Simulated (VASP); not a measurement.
# Native point defects of Te2Mo, part 4 of 13

Wanted: a map of the native defects of Te2Mo, all in one supercell and at one level. The start is a cell from a database of measured crystal structures.

VASP 6.6.1, plane waves and PAW; the level of theory is named at each step.

So far. Step 2 (Relaxing the host crystal): The run ended after 14 ionic steps, 0.054 eV below its first step, once forces and stress met EDIFFG = -0.02.

## 4. The supercell without the defect

Level of this step: LDA, no spin polarisation; plane waves and PAW (Te, Mo) (VASP).

System of this step: Te2Mo. The cell holds 54 atoms: 36 Te and 18 Mo. Cell: a = 10.411 Å, b = 10.411 Å, c = 13.709 Å, α = 90.0°, β = 90.0°, γ = 120.0°. It derives from Te2Mo.

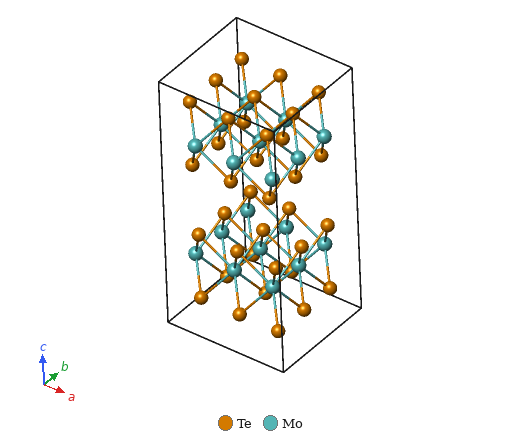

The cell of this step (tellurium orange, molybdenum teal).

The same cell, mesh and cutoff without the defect give the energy to subtract and, in a gapped host, the band edges to count from, so that most errors cancel.

INCAR

```
SYSTEM = Te2Mo
PREC = Normal
ENCUT = 300
EDIFF = 1E-05
NELM = 120
ISMEAR = 0
SIGMA = 0.05
LREAL = Auto
ALGO = Fast
GGA = CA
NBANDS = 200
LASPH = .TRUE.
LORBIT = 11
LWAVE = .FALSE.
LCHARG = .FALSE.
NCORE = 8
```

POSCAR

```
Te2Mo
1.0
   10.4107099647      0.0000000000      0.0000000000
   -5.2053549822      9.0159393009      0.0000000000
    0.0000000000      0.0000000000     13.7093805325
Te Mo
36 18
Direct
    0.2222222222      0.1111111111      0.3810253350
    0.2222222222      0.4444444444      0.3810253350
    0.2222222222      0.7777777778      0.3810253350
    0.5555555556      0.1111111111      0.3810253350
    0.5555555556      0.4444444444      0.3810253350
    0.5555555556      0.7777777778      0.3810253350
    0.8888888889      0.1111111111      0.3810253350
    0.8888888889      0.4444444444      0.3810253350
    0.8888888889      0.7777777778      0.3810253350
    0.1111111111      0.2222222222      0.8810253350
    0.1111111111      0.5555555556      0.8810253350
    0.1111111111      0.8888888889      0.8810253350
    0.4444444444      0.2222222222      0.8810253350
    0.4444444444      0.5555555556      0.8810253350
    0.4444444444      0.8888888889      0.8810253350
    0.7777777778      0.2222222222      0.8810253350
    0.7777777778      0.5555555556      0.8810253350
    0.7777777778      0.8888888889      0.8810253350
    0.2222222222      0.1111111111      0.1189746650
    0.2222222222      0.4444444444      0.1189746650
    0.2222222222      0.7777777778      0.1189746650
    0.5555555556      0.1111111111      0.1189746650
    0.5555555556      0.4444444444      0.1189746650
    0.5555555556      0.7777777778      0.1189746650
    0.8888888889      0.1111111111      0.1189746650
    0.8888888889      0.4444444444      0.1189746650
    0.8888888889      0.7777777778      0.1189746650
    0.1111111111      0.2222222222      0.6189746650
    0.1111111111      0.5555555556      0.6189746650
    0.1111111111      0.8888888889      0.6189746650
    0.4444444444      0.2222222222      0.6189746650
    0.4444444444      0.5555555556      0.6189746650
    0.4444444444      0.8888888889      0.6189746650
    0.7777777778      0.2222222222      0.6189746650
    0.7777777778      0.5555555556      0.6189746650
    0.7777777778      0.8888888889      0.6189746650
    0.2222222222      0.1111111111      0.7500000000
    0.2222222222      0.4444444444      0.7500000000
    0.2222222222      0.7777777778      0.7500000000
    0.5555555556      0.1111111111      0.7500000000
    0.5555555556      0.4444444444      0.7500000000
    0.5555555556      0.7777777778      0.7500000000
    0.8888888889      0.1111111111      0.7500000000
    0.8888888889      0.4444444444      0.7500000000
    0.8888888889      0.7777777778      0.7500000000
    0.1111111111      0.2222222222      0.2500000000
    0.1111111111      0.5555555556      0.2500000000
    0.1111111111      0.8888888889      0.2500000000
    0.4444444444      0.2222222222      0.2500000000
    0.4444444444      0.5555555556      0.2500000000
    0.4444444444      0.8888888889      0.2500000000
    0.7777777778      0.2222222222      0.2500000000
    0.7777777778      0.5555555556      0.2500000000
    0.7777777778      0.8888888889      0.2500000000
```

KPOINTS

```
Automatic mesh
0
Gamma
1 1 1
0 0 0
```

The projector-augmented-wave data sets are Te and Mo (LDA family, release 64).

Command:

```bash
> mpirun -np 8 vasp_gam
```

What it wrote:

```text
[banner, memory and clock lines left out]
running    8 mpi-ranks, on    1 nodes
 distrk:  each k-point on    8 cores,    1 groups
 distr:  one band on    8 cores,    1 groups

 POSCAR found type information on POSCAR TeMo
 POSCAR found :  2 types and      54 ions
 [... a notice as in an earlier step ...]

 LDA part: xc-table for (Slater(with rela. corr.)+CA(PZ))
 , standard interpolation
 POSCAR, INCAR and KPOINTS ok, starting setup
 FFT: planning ... GRIDC
 FFT: planning ... GRID_SOFT
 FFT: planning ... GRID
 WAVECAR not read
 entering main loop
       N       E                     dE             d eps       ncg     rms          rms(c)
DAV:   1     0.189963886746E+04    0.18996E+04   -0.10354E+05   400   0.931E+02
DAV:   2    -0.130919824709E+03   -0.20306E+04   -0.19308E+04   584   0.219E+02
DAV:   3    -0.373044987697E+03   -0.24213E+03   -0.23394E+03   472   0.776E+01
DAV:   4    -0.384936259782E+03   -0.11891E+02   -0.11769E+02   536   0.163E+01
DAV:   5    -0.385284570583E+03   -0.34831E+00   -0.34648E+00   552   0.320E+00    0.722E+01
RMM:   6    -0.376340644276E+03    0.89439E+01   -0.24524E+01   411   0.773E+00    0.311E+01
RMM:   7    -0.374044489041E+03    0.22962E+01   -0.13910E+01   419   0.506E+00    0.101E+01
RMM:   8    -0.373841082871E+03    0.20341E+00   -0.33903E+00   456   0.294E+00    0.191E+00
RMM:   9    -0.373786009204E+03    0.55074E-01   -0.43199E-01   456   0.132E+00    0.897E-01
RMM:  10    -0.373786876572E+03   -0.86737E-03   -0.15810E-01   475   0.628E-01    0.513E-01
RMM:  11    -0.373790657989E+03   -0.37814E-02   -0.56659E-02   495   0.348E-01    0.380E-01
RMM:  12    -0.373790673652E+03   -0.15664E-04   -0.21198E-02   504   0.214E-01    0.118E-01
RMM:  13    -0.373790716802E+03   -0.43150E-04   -0.33538E-03   540   0.838E-02    0.976E-02
RMM:  14    -0.373790880614E+03   -0.16381E-03   -0.65607E-04   523   0.330E-02    0.212E-01
RMM:  15    -0.373790689142E+03    0.19147E-03   -0.50071E-04   490   0.350E-02    0.111E-01
RMM:  16    -0.373790692300E+03   -0.31586E-05   -0.38732E-04   504   0.204E-02    0.128E-02
RMM:  17    -0.373790695054E+03   -0.27541E-05   -0.37089E-05   364   0.883E-03
   1 F= -.37379070E+03 E0= -.37379070E+03  d E =-.122789E-12
```

The job ended after 24 s (8 MPI ranks of Intel Xeon Platinum 8375C at 2.90GHz (Ice Lake), shared host; peak memory 1 GiB; 2.7 min of CPU time).

OUTCAR, selected parts (step 4):

```text
  LATTYP: Found a hexagonal cell.
 ALAT       =    10.4107099647
 C/A-ratio  =     1.3168535651

 Found      1 irreducible k-points:

   k-points           NKPTS =      1   k-points in BZ     NKDIM =      1   number of bands    NBANDS=    200

   dimension x,y,z NGX =    48 NGY =   48 NGZ =   60
   dimension x,y,z NGXF=    96 NGYF=   96 NGZF=  120

   ENCUT  =  300.0 eV  22.05 Ry    4.70 a.u.  14.70 14.70 19.36*2*pi/ulx,y,z

   NELECT =     324.0000    total number of electrons

 E-fermi :   7.7298

 k-point     1 :       0.0000    0.0000    0.0000
  band No.  band energies     occupation
    ...
    158       7.1603      2.00000
    159       7.2062      2.00000
    160       7.4457      2.00000
    161       7.4707      2.00000
    162       7.4707      2.00000
    163       8.4562      0.00000
    164       8.4562      0.00000
    165       8.5151      0.00000
    166       8.5151      0.00000
    167       8.5151      0.00000
    ...

  Total       -1.7679935     -1.7679935     -4.1956656     -0.0000000      0.0000000      0.0000000
  in kB       -2.2013145     -2.2013145     -5.2239894     -0.0000000      0.0000000      0.0000000
  external PRESSURE =      -3.2088728 kB  Pullay stress =       0.0000000 kB

  energy-cutoff  :      300.00
  volume of cell :     1286.79
      direct lattice vectors                 reciprocal lattice vectors
    10.410709965  0.000000000  0.000000000     0.096054928  0.055457339  0.000000000
    -5.205354982  9.015939301  0.000000000     0.000000000  0.110914678  0.000000000
     0.000000000  0.000000000 13.709380533     0.000000000  0.000000000  0.072942756

 POSITION                                       TOTAL-FORCE (eV/Angst)
 -----------------------------------------------------------------------------------
      1.73512      1.00177      5.22362        -0.000000     -0.000000     -0.366132
      0.00000      4.00708      5.22362        -0.000000     -0.000000     -0.366132
     -1.73512      7.01240      5.22362         0.000000      0.000000     -0.366132
      5.20535      1.00177      5.22362         0.000000     -0.000000     -0.366132
      3.47024      4.00708      5.22362         0.000000     -0.000000     -0.366132
      1.73512      7.01240      5.22362         0.000000      0.000000     -0.366132
      8.67559      1.00177      5.22362         0.000000     -0.000000     -0.366132
      6.94047      4.00708      5.22362        -0.000000      0.000000     -0.366132
      5.20535      7.01240      5.22362         0.000000     -0.000000     -0.366132
      0.00000      2.00354     12.07831         0.000000     -0.000000     -0.366132
     -1.73512      5.00886     12.07831         0.000000     -0.000000     -0.366132
     -3.47024      8.01417     12.07831        -0.000000     -0.000000     -0.366132
      3.47024      2.00354     12.07831         0.000000     -0.000000     -0.366132
      1.73512      5.00886     12.07831         0.000000     -0.000000     -0.366132
     -0.00000      8.01417     12.07831        -0.000000     -0.000000     -0.366132
      6.94047      2.00354     12.07831         0.000000     -0.000000     -0.366132
      5.20535      5.00886     12.07831         0.000000     -0.000000     -0.366132
      3.47024      8.01417     12.07831         0.000000     -0.000000     -0.366132
      1.73512      1.00177      1.63107        -0.000000      0.000000      0.366132
      0.00000      4.00708      1.63107         0.000000      0.000000      0.366132
     -1.73512      7.01240      1.63107        -0.000000      0.000000      0.366132
      5.20535      1.00177      1.63107        -0.000000      0.000000      0.366132
      3.47024      4.00708      1.63107        -0.000000     -0.000000      0.366132
      1.73512      7.01240      1.63107        -0.000000      0.000000      0.366132
      8.67559      1.00177      1.63107         0.000000      0.000000      0.366132
      6.94047      4.00708      1.63107        -0.000000      0.000000      0.366132
      5.20535      7.01240      1.63107        -0.000000      0.000000      0.366132
      0.00000      2.00354      8.48576         0.000000      0.000000      0.366132
     -1.73512      5.00886      8.48576         0.000000      0.000000      0.366132
     -3.47024      8.01417      8.48576        -0.000000     -0.000000      0.366132
      3.47024      2.00354      8.48576        -0.000000      0.000000      0.366132
      1.73512      5.00886      8.48576        -0.000000     -0.000000      0.366132
     -0.00000      8.01417      8.48576         0.000000     -0.000000      0.366132
      6.94047      2.00354      8.48576         0.000000      0.000000      0.366132
      5.20535      5.00886      8.48576         0.000000      0.000000      0.366132
      3.47024      8.01417      8.48576        -0.000000     -0.000000      0.366132
      1.73512      1.00177     10.28204        -0.000000      0.000000      0.000000
      0.00000      4.00708     10.28204        -0.000000      0.000000      0.000000
[...]
-----------------------------------------------------------------------------------
    total drift:                               -0.000000     -0.000000      0.000000

  FREE ENERGIE OF THE ION-ELECTRON SYSTEM (eV)
  ---------------------------------------------------
  free  energy   TOTEN  =      -373.7906950544 eV

  energy  without entropy=     -373.7906950544  energy(sigma->0) =     -373.79069505

 total charge
# of ion       s       p       d       tot
------------------------------------------
    1        1.392   1.994   0.070   3.456
    2        1.392   1.994   0.070   3.456
    3        1.392   1.994   0.070   3.456
    4        1.392   1.994   0.070   3.456
    5        1.392   1.994   0.070   3.456
    6        1.392   1.994   0.070   3.456
    7        1.392   1.994   0.070   3.456
    8        1.392   1.994   0.070   3.456
    9        1.392   1.994   0.070   3.456
   10        1.392   1.994   0.070   3.456
   11        1.392   1.994   0.070   3.456
   12        1.392   1.994   0.070   3.456
   13        1.392   1.994   0.070   3.456
   14        1.392   1.994   0.070   3.456
   15        1.392   1.994   0.070   3.456
   16        1.392   1.994   0.070   3.456
   17        1.392   1.994   0.070   3.456
   18        1.392   1.994   0.070   3.456
   19        1.392   1.994   0.070   3.456
   20        1.392   1.994   0.070   3.456
   21        1.392   1.994   0.070   3.456
   22        1.392   1.994   0.070   3.456
   23        1.392   1.994   0.070   3.456
   24        1.392   1.994   0.070   3.456
   25        1.392   1.994   0.070   3.456
   26        1.392   1.994   0.070   3.456
   27        1.392   1.994   0.070   3.456
   28        1.392   1.994   0.070   3.456
   29        1.392   1.994   0.070   3.456
   30        1.392   1.994   0.070   3.456
   31        1.392   1.994   0.070   3.456
   32        1.392   1.994   0.070   3.456
   33        1.392   1.994   0.070   3.456
   34        1.392   1.994   0.070   3.456
   35        1.392   1.994   0.070   3.456
   36        1.392   1.994   0.070   3.456
   37        0.362   0.451   4.501   5.314
[...]
--------------------------------------------------
tot         56.619  79.908  83.539 220.066

[... 2 parts as in an earlier step ...]

[... 3 further parts left out ...]
```

This step gave:

* electronic cycles: 17
* electrons: 324
* free energy (TOTEN): -373.7907 eV
* Fermi energy: 7.730 eV
* gap on the k-mesh: 0.9855 eV

Force (size) by element, in eV/Å:

| element | atoms | mean | spread (r.m.s.) | least | largest |
| --- | --- | --- | --- | --- | --- |
| Te | 36 | 0.366 | 0.000 | 0.366 | 0.366 |
| Mo | 18 | 0.000 | 0.000 | 0.000 | 0.000 |

The atoms with the largest values:

| atom | x, y, z (Å) | force (eV/Å) |
| --- | --- | --- |
| Te1 | 1.74, 1.00, 5.22 | 0.000, 0.000, -0.366 |
| Te2 | 0.00, 4.01, 5.22 | 0.000, 0.000, -0.366 |
| Te3 | -1.74, 7.01, 5.22 | 0.000, 0.000, -0.366 |
| Te4 | 5.21, 1.00, 5.22 | 0.000, 0.000, -0.366 |
| Te5 | 3.47, 4.01, 5.22 | 0.000, 0.000, -0.366 |
| Te6 | 1.74, 7.01, 5.22 | 0.000, 0.000, -0.366 |
| Te7 | 8.68, 1.00, 5.22 | 0.000, 0.000, -0.366 |
| Te8 | 6.94, 4.01, 5.22 | 0.000, 0.000, -0.366 |

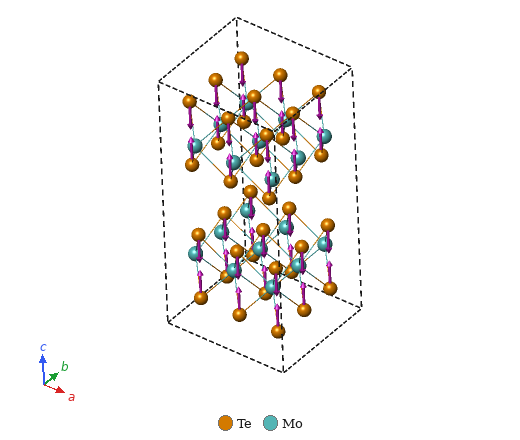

Force as arrows, the longest 0.366 eV/Å.

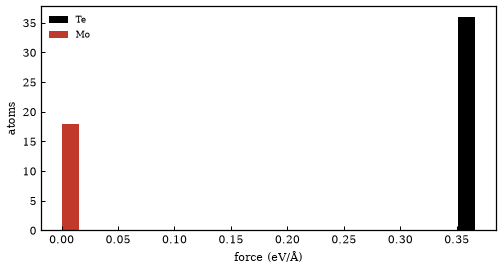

Force as a stacked histogram.

No direct gap is given, since this cell folds other wave vectors onto the zone centre.

The perfect cell has a gap of 0.99 eV on this mesh, with its valence-band top at 7.471 eV, and charged states follow.

(Part 4 of 13 ends here.)

[Lines on the potential files, build, host, timing and source positions are cut from VASP's logs without a mark.]

[Logs are printed without paths, hosts, clocks, repeated set-up lines and the standing remarks that a program may print on its own settings, such as how far it seeks lower states.]

[Hosts, paths, dates, database ids (printed as entryN), source tags and the programs' standing remarks are cut or masked in the printed files.]

[Runs that stopped without an error message from VASP are left out.]

[In band tables of VASP the shares of atoms and orbitals are scaled to a sum of 1 inside the atoms' spheres.]
